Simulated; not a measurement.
# CdTe: B_T against temperature, fitted and tested on a withheld row

The database entry behind the starting cell differs from later determinations by our own check (an axis about 1.1 % short against later determinations), so it need not match the best structure at ambient conditions.

System: CdTe, 1 Cd and 1 Te in the cell, space group F-43m. Cell as run: a = 4.751, b = 4.751, c = 4.751 Å, angles 60.0, 60.0, 60.0°, 2 atoms. From the study “Quasi-harmonic thermodynamics of CdTe (F-43m)”.

Method: DFT RPBE, scalar-relativistic, plane waves, PAW. Settings shared by all rows: cutoff 487.2 eV, 12×12×12 k-mesh, fixed occupations, 2×2×2 q-mesh. The program's warnings: phonon interpolation lacks quadrupole term and thermal expansion settings.

Quasi-harmonic; a, b, c are the run's own cell vectors.

Computed values, one withheld:

```
temperature (K)  B_T (GPa)
              0      29.89
             50      29.72
            100      29.32
            150      28.87
            200      28.42
            250      27.97
         298.15      27.54
            300      27.52
            350      27.07
            400      26.62
            450      26.17
            500      25.72
            550      25.27
            600      24.83
            650          ?
            700      23.94
            750      23.50
            800      23.05
```

**Question.** Fit the rows given and predict the B_T at temperature = 650 K.

**Law.** Once most modes are excited, both the growth of the volume and the vibrations' own part of the curvature go almost in proportion to T, so B_T is close to a straight line. Only rows from 300 K up are used. In symbols, B_T = c0 + c1 τ, τ = T/100 K, with B_T in GPa.

**Fit.** Least squares on 10 rows: the means are 5.4 for τ and 25.369 for the value; the sums about the means are Sxx = 26.4 and Sxy = -23.581. So c1 = Sxy/Sxx = -0.89322 and c0 = 25.369 − c1 × 5.4 = 30.1924.

```
temperature (K)    τ  computed     fit  computed − fit
            300    3     27.52  27.513           0.007
            350  3.5     27.07  27.066           0.004
            400    4     26.62  26.620           0.000
            450  4.5     26.17  26.173          -0.003
            500    5     25.72  25.726          -0.006
            550  5.5     25.27  25.280          -0.010
            600    6     24.83  24.833          -0.003
            700    7     23.94  23.940           0.000
            750  7.5     23.50  23.493           0.007
            800    8     23.05  23.047           0.003
```

The modulus falls by 0.893 GPa for each 100 K, 3.2 % of its value at 300 K.

**Prediction.** At temperature = 650 K, τ = 6.5, so the law predicts 24.386 GPa. The computed value is 24.38 GPa, within one unit of its last digit of the prediction. The row lies between fitted rows, so this is an interpolation. The miss is of the size of the rounding of the printed values.

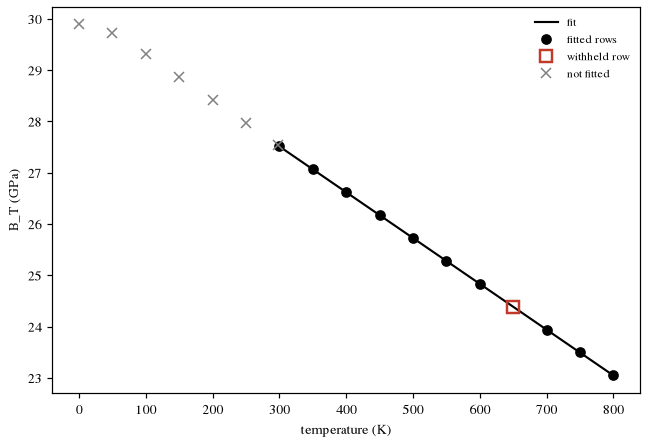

The rows, the fitted law and the withheld row.

Run time: 37 min on 2 threads of Arm Neoverse V1, shared host (DFPT phonons and thermal expansion, RPBE, CdTe, 2 atoms, k-mesh 12×12×12, cutoff 487.2 eV, q-mesh 2×2×2).

[Logs are printed without paths, hosts, clocks, repeated set-up lines and the standing remarks that a program may print on its own settings, such as how far it seeks lower states.]

[Hosts, paths, dates, database ids (printed as entryN), source tags and the programs' standing remarks are cut or masked in the printed files.]

[A step with changed settings may run another functional than the one named; its input shows which.]

[Pressures of single members of a volume series are the stress at the run's cutoff; with an incomplete basis they can lie off −dE/dV of the same runs, and they are not shown converged.]
